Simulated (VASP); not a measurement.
**Single-point calculation, with input and output: PbO₂**

- system: PbO₂ (6 atoms in the cell)
- method: Kohn-Sham DFT of a periodic cell, PBE, VASP PAW PBE potentials, recommended, no spin polarisation (VASP 6.6.1)

The structure derives from a Materials Project entry. It belongs to a series of runs on one base structure; here: grid = ENCUT=460 k=3x3x4 ISMEAR=0 SIGMA=0.05 PREC=Accurate EDIFF=0.01 LREAL=False ADDGRID=False LASPH=True.

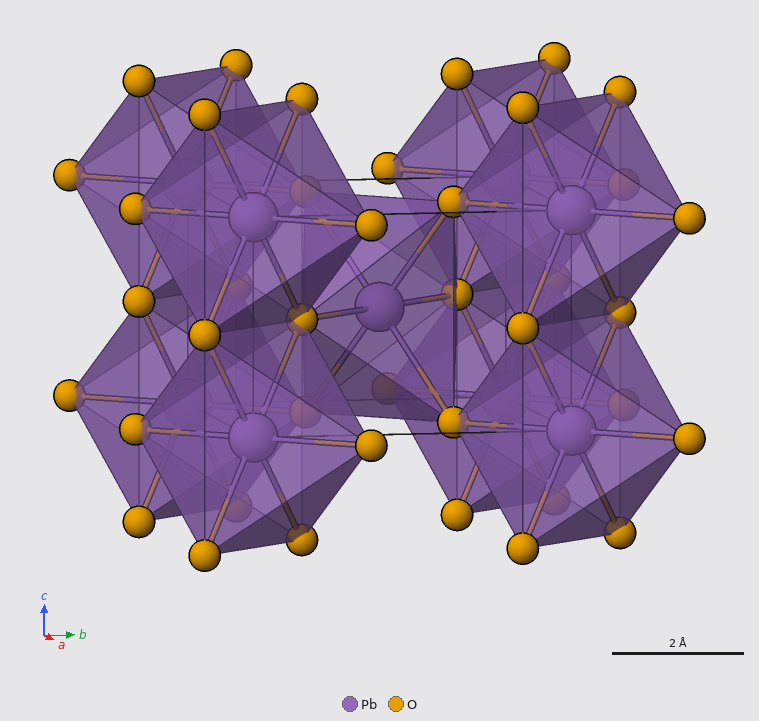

Figure 1. The input geometry (polyhedral view of the cell of the calculation, seen slightly off an axis; polyhedra are completed across the faces of the cell).

**INCAR**
```
PREC = Accurate
ENCUT = 460
EDIFF = 0.01
ISMEAR = 0
SIGMA = 0.05
LREAL = F
LASPH = T
NELM = 100
ALGO = Normal
ISIF = 2
LWAVE = F
LCHARG = F
GGA = PE
NBANDS = 35
ADDGRID = F
```

**KPOINTS**
```
Automatic mesh
0
Gamma
  3 3 4
```

**POSCAR**
```
PbO2
1.0
    4.9949598700      0.0000000000      0.0000000000
    0.0000000000      4.9949598700      0.0000000000
    0.0000000000      0.0000000000      3.4090009600
Pb O
2 4
Direct
    0.5000000000      0.5000000000      0.5000000000
    0.0000000000      0.0000000000      0.0000000000
    0.6925710400      0.6925710400      0.0000000000
    0.8074289600      0.1925710400      0.5000000000
    0.1925710400      0.8074289600      0.5000000000
    0.3074289600      0.3074289600      0.0000000000
```

Command:
```bash
cat potpaw_PBE.64/Pb_d/POTCAR potpaw_PBE.64/O/POTCAR > POTCAR
mpirun -np 1 vasp_std > vasp.out
```

**OSZICAR**
```
N       E                     dE             d eps       ncg     rms          rms(c)
DAV:   1     0.655056373394E+03    0.65506E+03   -0.24391E+04   630   0.167E+03
DAV:   2     0.467101502899E+02   -0.60835E+03   -0.57622E+03   703   0.479E+02
DAV:   3    -0.334708380670E+02   -0.80181E+02   -0.78274E+02   765   0.196E+02
DAV:   4    -0.373980585003E+02   -0.39272E+01   -0.38891E+01   790   0.465E+01
DAV:   5    -0.375475976623E+02   -0.14954E+00   -0.14933E+00   852   0.901E+00    0.141E+01
DAV:   6    -0.318262127207E+02    0.57214E+01   -0.18265E+01   924   0.504E+01    0.446E+00
DAV:   7    -0.318571279420E+02   -0.30915E-01   -0.16720E+00   740   0.954E+00    0.275E+00
DAV:   8    -0.318531000187E+02    0.40279E-02   -0.36257E-01   967   0.578E+00    0.118E+00
DAV:   9    -0.318253967625E+02    0.27703E-01   -0.74082E-02   715   0.368E+00    0.125E-01
DAV:  10    -0.318275524560E+02   -0.21557E-02   -0.15449E-02   453   0.654E-01
   1 F= -.31827552E+02 E0= -.31827552E+02  d E =-.141738E-06
```

**Parts of OUTCAR**
```
PREC = Accurate
   ENCUT = 460
   EDIFF = 0.01
   ISMEAR = 0
   LREAL = F
   LASPH = T
   NELM = 100
   ISIF = 2
   GGA = PE

 Found      9 irreducible k-points:

 Following reciprocal coordinates:
            Coordinates               Weight
  0.000000  0.000000  0.000000      1.000000
  0.333333  0.000000  0.000000      4.000000
  0.333333  0.333333  0.000000      4.000000
  0.000000  0.000000  0.250000      2.000000
  0.333333  0.000000  0.250000      8.000000
  0.333333  0.333333  0.250000      8.000000
   k-points           NKPTS =      9   k-points in BZ     NKDIM =      9   number of bands    NBANDS=     35
   number of dos      NEDOS =    301   number of ions     NIONS =      6
   total plane-waves  NPLWV =  31104
   dimension x,y,z NGX =    36 NGY =   36 NGZ =   24
   dimension x,y,z NGXF=    72 NGYF=   72 NGZF=   48
   ions per type =               2   4
   NGX,Y,Z   is equivalent  to a cutoff of  11.98, 11.98, 11.70 a.u.
   NGXF,Y,Z  is equivalent  to a cutoff of  23.96, 23.96, 23.41 a.u.
 SYSTEM =  unknown system
   PREC   = accura    normal or accurate (medium, high low for compatibility)
   ISTART =      0    job   : 0-new  1-cont  2-samecut
   ICHARG =      2    charge: 1-file 2-atom 10-const
   ISPIN  =      1    spin polarized calculation?
   LNONCOLLINEAR =      F non collinear calculations
   LSORBIT =      F    spin-orbit coupling
   LASPH  =      T    aspherical Exc in radial PAW
   ENCUT  =  460.0 eV  33.81 Ry    5.81 a.u.   8.74  8.74  5.96*2*pi/ulx,y,z
   NELM   =    100;   NELMIN=  2; NELMDL= -5     # of ELM steps
   EDIFF  = 0.1E-01   stopping-criterion for ELM
   LREAL  =      F    real-space projection
   EDIFFG = 0.1E+00   stopping-criterion for IOM
   NSW    =      0    number of steps for IOM
   IBRION =     -1    ionic relax: 0-MD 1-quasi-New 2-CG
   NFREE  =      0    steps in history (QN), initial steepest desc. (CG)
   ISIF   =      2    stress and relaxation
   ISYM   =      2    0-nonsym 1-usesym 2-fastsym
   POTIM  = 0.5000    time-step for ionic-motion
   TEBEG  =    0.0;   TEEND  =   0.0 temperature during run
   PSTRESS=    0.0 pullay stress
   NELECT =      52.0000    total number of electrons
   NUPDOWN=      -1.0000    fix difference up-down
   EMIN   =  10.00;   EMAX   =-10.00  energy-range for DOS
   EFERMI =   0.00;   METHOD = LEGACY
   ISMEAR =     0;   SIGMA  =   0.05  broadening in eV -4-tet -1-fermi 0-gaus
   EFERMI_NEDOS =   21; number of points for ismear=-14 and -15
   IALGO  =     38    algorithm
   IMIX   =      4    mixing-type and parameters
     AMIX     =   0.40;   BMIX     =  1.00
     AMIX_MAG =   1.60;   BMIX_MAG =  1.00
  volume/ion in A,a.u.               =      14.18        95.66
  Fermi-wavevector in a.u.,A,eV,Ry     =   1.389458  2.625696 26.267337  1.930595
  Thomas-Fermi vector in A             =   2.513487
   LORBIT       =      0    0 simple, 1 ext, 2 COOP (PROOUT), +10 PAW based schemes
   GGA     = PE    functional components
   LHFCALC =     F    Hartree Fock is set to
   AEXX    =    0.0000 exact exchange contribution
   IVDW    =     0    specifies the selected vdW correction
   LEPSILON=     F    determine dielectric tensor
   LRPA    =     F    only Hartree local field effects (RPA)
 non-spin polarized calculation
 Gauss-broadening in eV      SIGMA  =   0.05
  energy-cutoff  :      460.00
  volume of cell :       85.05
 maximum number of plane-waves:      1936
 NGX is ok and might be reduce to    36
   NGX = 17   NGY = 17   NGZ = 11

 number of electron      52.0000023 magnetization

 Free energy of the ion-electron system (eV)
  ---------------------------------------------------
  ext. energy  EPLUGINS =         0.00000000
  ---------------------------------------------------
  free energy    TOTEN  =       -31.82755246 eV

  energy without entropy =      -31.82755231  energy(sigma->0) =      -31.82755239

 E-fermi :   4.1262     XC(G=0): -10.6100     alpha+bet :-12.2561

 val. band max:        3.9629234701   @ k =   0.3333   0.0000   0.0000
 cond. band min:       4.2790481387   @ k =   0.0000   0.0000   0.0000
 fundamental gap:      0.3161246686
 Fermi energy:         4.1262262054

 k-point     1 :       0.0000    0.0000    0.0000
  band No.  band energies     occupation
      1     -14.0408      2.00000
      2     -13.9422      2.00000
      3     -12.2970      2.00000
      4     -12.2970      2.00000
      5     -11.3327      2.00000
      6     -11.1409      2.00000
      7     -11.1045      2.00000
      8     -11.1045      2.00000
      9     -10.9362      2.00000
     10     -10.8280      2.00000
     11     -10.7914      2.00000
     12     -10.7566      2.00000
     13     -10.7566      2.00000
     14      -8.6945      2.00000
     15      -3.8393      2.00000
     16       0.8830      2.00000
     17       0.9349      2.00000
     18       0.9349      2.00000
     19       2.1499      2.00000
     20       2.2518      2.00000
     21       2.4566      2.00000
     22       3.5619      2.00000
     23       3.6070      2.00000
     24       3.6070      2.00000
     25       3.6087      2.00000
     26       3.6087      2.00000
     27       4.2790      0.00002
     28       8.4429      0.00000
     29      10.0835      0.00000
     30      10.0835      0.00000
     31      13.8711      0.00000
     32      14.1310      0.00000
     33      15.2231      0.00000
     34      15.2232      0.00000
     35      16.0434      0.00000

 k-point     2 :       0.3333    0.0000    0.0000
  band No.  band energies     occupation
      1     -13.7875      2.00000
      2     -13.7717      2.00000
      3     -12.9048      2.00000
      4     -12.7773      2.00000
      5     -11.0933      2.00000
      6     -11.0929      2.00000
      7     -11.0245      2.00000
      8     -10.9533      2.00000
      9     -10.8930      2.00000
     10     -10.8221      2.00000
     11     -10.7709      2.00000
     12     -10.7704      2.00000
     13     -10.2882      2.00000
     14      -9.1404      2.00000
     15      -3.1348      2.00000
     16      -1.1254      2.00000
     17       1.2536      2.00000
     18       1.3935      2.00000
     19       2.0471      2.00000
     20       2.2261      2.00000
     21       2.4842      2.00000
     22       3.2480      2.00000
     23       3.5696      2.00000
     24       3.5846      2.00000
     25       3.7192      2.00000
     26       3.9629      2.00000
     27       5.4052      0.00000
     28       7.5922      0.00000
     29      10.4788      0.00000
     30      10.5551      0.00000
     31      13.8484      0.00000
     32      14.4269      0.00000
     33      15.0017      0.00000
     34      16.1516      0.00000
     35      16.2492      0.00000

 k-point     3 :       0.3333    0.3333    0.0000
  band No.  band energies     occupation
      1     -13.9556      2.00000
      2     -13.7554      2.00000
      3     -12.8690      2.00000
      4     -12.3523      2.00000
      5     -11.1491      2.00000
      6     -11.1080      2.00000
      7     -11.0950      2.00000
      8     -10.9908      2.00000
      9     -10.8704      2.00000
     10     -10.8349      2.00000
     11     -10.7697      2.00000
     12     -10.7550      2.00000
     13     -10.2265      2.00000
     14      -9.6073      2.00000
     15      -2.3739      2.00000
     16      -1.1056      2.00000
     17       1.0145      2.00000
     18       1.4493      2.00000
     19       1.7195      2.00000
     20       1.8485      2.00000
     21       2.5413      2.00000
     22       2.9659      2.00000
     23       3.5570      2.00000
     24       3.5658      2.00000
     25       3.6749      2.00000
     26       3.8131      2.00000
     27       6.3346      0.00000
     28       7.3302      0.00000
     29      10.8056      0.00000
     30      10.8158      0.00000
     31      13.8167      0.00000
     32      14.5529      0.00000
     33      15.4353      0.00000
     34      15.9138      0.00000
     35      16.1799      0.00000

 k-point     4 :       0.0000    0.0000    0.2500
  band No.  band energies     occupation
      1     -13.6402      2.00000
      2     -13.6277      2.00000
      3     -13.0831      2.00000
      4     -13.0831      2.00000
      5     -11.1985      2.00000
      6     -10.9916      2.00000
      7     -10.8998      2.00000
      8     -10.8539      2.00000
      9     -10.8539      2.00000
     10     -10.8036      2.00000
     11     -10.7976      2.00000
     12      -9.9847      2.00000
     13      -9.9847      2.00000
     14      -9.1800      2.00000
     15      -3.9858      2.00000
     16      -0.7716      2.00000
     17       0.8560      2.00000
     18       1.3055      2.00000
     19       1.3055      2.00000
     20       2.2329      2.00000
     21       2.2329      2.00000
     22       2.4025      2.00000
     23       2.4165      2.00000
     24       3.6450      2.00000
     25       3.6450      2.00000
     26       3.9037      2.00000
     27       5.9190      0.00000
     28       8.6798      0.00000
     29      11.8724      0.00000
     30      11.8724      0.00000
     31      12.3064      0.00000
     32      15.0019      0.00000
     33      15.0019      0.00000
     34      15.0849      0.00000
     35      15.9624      0.00000

 k-point     5 :       0.3333    0.0000    0.2500
  band No.  band energies     occupation
      1     -13.5604      2.00000
      2     -13.5182      2.00000
      3     -13.1911      2.00000
      4     -13.1491      2.00000
      5     -11.1231      2.00000
      6     -10.9878      2.00000
      7     -10.8980      2.00000
      8     -10.8802      2.00000
      9     -10.8385      2.00000
     10     -10.8209      2.00000
     11     -10.7989      2.00000
     12     -10.5453      2.00000
     13      -9.5745      2.00000
     14      -9.0957      2.00000
     15      -3.2987      2.00000
     16      -1.6897      2.00000
     17       0.1236      2.00000
     18       0.4148      2.00000
     19       1.8000      2.00000
     20       1.8305      2.00000
     21       2.6653      2.00000
     22       3.0783      2.00000
     23       3.1315      2.00000
     24       3.5991      2.00000
     25       3.6960      2.00000
     26       3.8860      2.00000
     27       6.6891      0.00000
     28       8.1854      0.00000
     29      11.9242      0.00000
     30      12.0847      0.00000
     31      12.3944      0.00000
     32      13.7741      0.00000
     33      15.3375      0.00000
     34      15.5683      0.00000
     35      16.3415      0.00000

 k-point     6 :       0.3333    0.3333    0.2500
  band No.  band energies     occupation
      1     -13.6076      2.00000
      2     -13.5197      2.00000
      3     -13.1911      2.00000
      4     -13.1149      2.00000
      5     -11.0188      2.00000
      6     -10.9763      2.00000
      7     -10.8752      2.00000
      8     -10.8717      2.00000
      9     -10.8426      2.00000
     10     -10.8214      2.00000
     11     -10.7292      2.00000
     12     -10.1826      2.00000
     13     -10.0020      2.00000
     14      -9.3570      2.00000
     15      -2.9423      2.00000
     16      -2.2748      2.00000
     17       0.5239      2.00000
     18       1.3667      2.00000
     19       1.4347      2.00000
     20       1.5438      2.00000
     21       2.0918      2.00000
     22       3.2051      2.00000
     23       3.3057      2.00000
     24       3.5867      2.00000
     25       3.6800      2.00000
     26       3.8800      2.00000
     27       6.9383      0.00000
     28       7.6074      0.00000
     29      12.0755      0.00000
     30      12.1154      0.00000
     31      12.7335      0.00000
     32      14.2198      0.00000
     33      14.3739      0.00000
     34      15.4009      0.00000
     35      16.4299      0.00000

 [... further k-points ...]

------------------------ aborting loop because EDIFF is reached ----------------------------------------

  FORCE on cell =-STRESS in cart. coord.  units (eV):
  Direction    XX          YY          ZZ          XY          YZ          ZX
  --------------------------------------------------------------------------------------
  -------------------------------------------------------------------------------------
  Total        2.3094109      2.3094109      3.4436043     -0.0000000      0.0000000      0.0000000
  in kB       43.5031467     43.5031467     64.8683272     -0.0000000      0.0000000      0.0000000
  external PRESSURE =      50.6248735 kB  Pullay stress =       0.0000000 kB

 VOLUME and BASIS-vectors are now :
 -----------------------------------------------------------------------------
  energy-cutoff  :      460.00
  volume of cell :       85.05
      direct lattice vectors                 reciprocal lattice vectors
     4.994959870  0.000000000  0.000000000     0.200201809  0.000000000  0.000000000
     0.000000000  4.994959870  0.000000000     0.000000000  0.200201809  0.000000000
     0.000000000  0.000000000  3.409000960     0.000000000  0.000000000  0.293341073

 POSITION                                       TOTAL-FORCE (eV/Angst)
 -----------------------------------------------------------------------------------
      2.49748      2.49748      1.70450        -0.000000     -0.000000      0.000000
      0.00000      0.00000      0.00000        -0.000000     -0.000000      0.000000
      3.45936      3.45936      0.00000         0.054572      0.054572     -0.000000
      4.03308      0.96188      1.70450        -0.054572      0.054572     -0.000000
      0.96188      4.03308      1.70450         0.054572     -0.054572      0.000000
      1.53560      1.53560      0.00000        -0.054572     -0.054572      0.000000
 -----------------------------------------------------------------------------------
    total drift:                                0.000000      0.000000      0.000000

  FREE ENERGIE OF THE ION-ELECTRON SYSTEM (eV)
  ---------------------------------------------------
  free  energy   TOTEN  =       -31.8275524560 eV

  energy  without entropy=      -31.8275523142  energy(sigma->0) =      -31.82755239
```

**CONTCAR**
```
PbO2
   1.00000000000000
     4.9949598699999997    0.0000000000000000    0.0000000000000000
     0.0000000000000000    4.9949598699999997    0.0000000000000000
     0.0000000000000000    0.0000000000000000    3.4090009600000002
  Pb              O
     2     4
Direct
     0.5000000000000000    0.5000000000000000    0.5000000000000000
     0.0000000000000000    0.0000000000000000    0.0000000000000000
     0.6925710399999971    0.6925710399999971    0.0000000000000000
     0.8074289600000029    0.1925710399999971    0.5000000000000000
     0.1925710399999971    0.8074289600000029    0.5000000000000000
     0.3074289600000029    0.3074289600000029    0.0000000000000000

  0.00000000E+00  0.00000000E+00  0.00000000E+00
  0.00000000E+00  0.00000000E+00  0.00000000E+00
  0.00000000E+00  0.00000000E+00  0.00000000E+00
  0.00000000E+00  0.00000000E+00  0.00000000E+00
  0.00000000E+00  0.00000000E+00  0.00000000E+00
  0.00000000E+00  0.00000000E+00  0.00000000E+00
```

**Results in brief**

| quantity | value |
| --- | --- |
| outcome | converged |
| space group (tolerance 0.01 Å) | P4₂/mnm (136) |
| electrons treated | 52 |
| free energy | −31.8276 eV |
| Fermi energy | 4.126 eV |
| gap on the k-point mesh | 0.32 eV |
| pressure | 5.06 GPa |
| largest force (length of the vector) | 0.077 eV/Å |
| hardware | 1 thread of Intel Xeon (Sapphire Rapids), 64 GiB of memory available, shared host |
| wall time | 8.2 s |
| peak memory | 0.17 GiB |

**Notes**

Settings chosen away from the usual ones: grid = ENCUT=460 k=3x3x4 ISMEAR=0 SIGMA=0.05 PREC=Accurate EDIFF=0.01 LREAL=False ADDGRID=False LASPH=True. The settings depart from the standard set-up of this series, which can bear on the numbers. Spin–orbit coupling is left out, which matters for Pb.
